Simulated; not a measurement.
# Se_F in MgF₂: formation energy and charge states

Se on an F site (Se_F) in MgF₂ (P4₂/mnm), in a supercell of 72 atoms. The total energies were computed with PBEsol. Formation energies are given with chemical potentials of the pure elements. For F that is the F-rich limit. Other conditions shift all charge states alike, by an amount that depends on the compounds of Se too. The solid line is the lowest formation energy, dotted lines continue each charge state, and the slope is the charge.

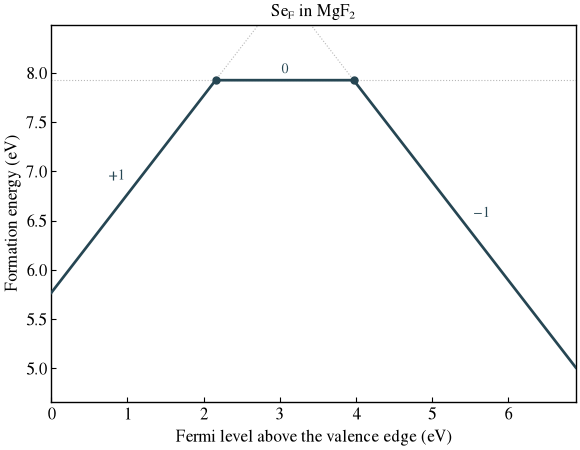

As the Fermi level rises through the gap, the lowest state goes +1 → 0 → −1. The transition levels are ε(+1/0) = 2.16 eV and ε(0/−1) = 3.97 eV above the valence edge.

```
charge state  formation energy at the valence edge (eV)  at the conduction edge (eV)
          +1                                       5.77                        12.65
           0                                       7.92                         7.92
          −1                                      11.89                         5.01
```

Charge states from +1 to −1 were run. Charged states carry corrections for the periodic images and the potential's zero, of up to 0.66 eV. PBEsol gives a gap of 6.89 eV, probably less than the measured one, and it can misplace deep levels by an eV or more. Se is taken from the pure element. If one of its compounds is more stable under these conditions, the defect costs more, by the same amount in every charge state.

Measured cost of this study's runs, whether or not they are used above, all on 4 threads of Arm Neoverse V1, shared host:

| run | level | formula | atoms | charge | k-mesh | cutoff | runs | wall time |
| --- | --- | --- | --- | --- | --- | --- | --- | --- |
| relaxation of atoms | PBEsol | Mg24SeF47 | 72 | -1 | 1×1×1 | 420 eV | 1 | 2 min |
| relaxation of atoms | PBEsol, spin-polarised | Mg24SeF47 | 72 | 0 | 1×1×1 | 420 eV | 1 | 3.3 min |
| relaxation of atoms | PBEsol | Mg24SeF47 | 72 | +1 | 1×1×1 | 420 eV | 1 | 5.4 min |
| relaxation of atoms | PBEsol, spin-polarised | Mg24SeF47 | 72 | +1 | 1×1×1 | 420 eV | 1 | 7.1 min |
| relaxation of atoms | PBEsol | MgF2 | 18 | 0 | 2×2×1 | 420 eV | 1 | 2 s |
| SCF and bands | PBEsol | MgF2 | 6 | 0 | 6×6×9 | 420 eV | 2 | 3 s each |
| SCF, from a saved state | PBEsol | Mg24SeF47 | 72 | -1 | 2×2×2 | 420 eV | 1 | 87 s |
| SCF, from a saved state | PBEsol, spin-polarised | Mg24SeF47 | 72 | 0 | 2×2×2 | 420 eV | 3 | 3.5 to 4.3 min each |
| SCF and fields at the nuclei, from a saved state | PBEsol, spin-polarised | Mg24SeF47 | 72 | 0 | 2×2×2 | 420 eV | 1 | 3.4 min |
| SCF, from a saved state | PBEsol | Mg24SeF47 | 72 | +1 | 2×2×2 | 420 eV | 1 | 82 s |
| SCF and fields at the nuclei, from a saved state | PBEsol, spin-polarised | Mg24SeF47 | 72 | +1 | 2×2×2 | 420 eV | 1 | 3.3 min |
| SCF | PBEsol | MgF2 | 18 | 0 | 4×4×2 | 420 eV | 1 | 1.5 s |
| place-levels (post-processing) | PBEsol | Mg24SeF47 | 72 | 0 | – | – | 1 | 0.49 s |

Each time is that of one step. Some steps read the files of earlier runs, which need not all be listed here.
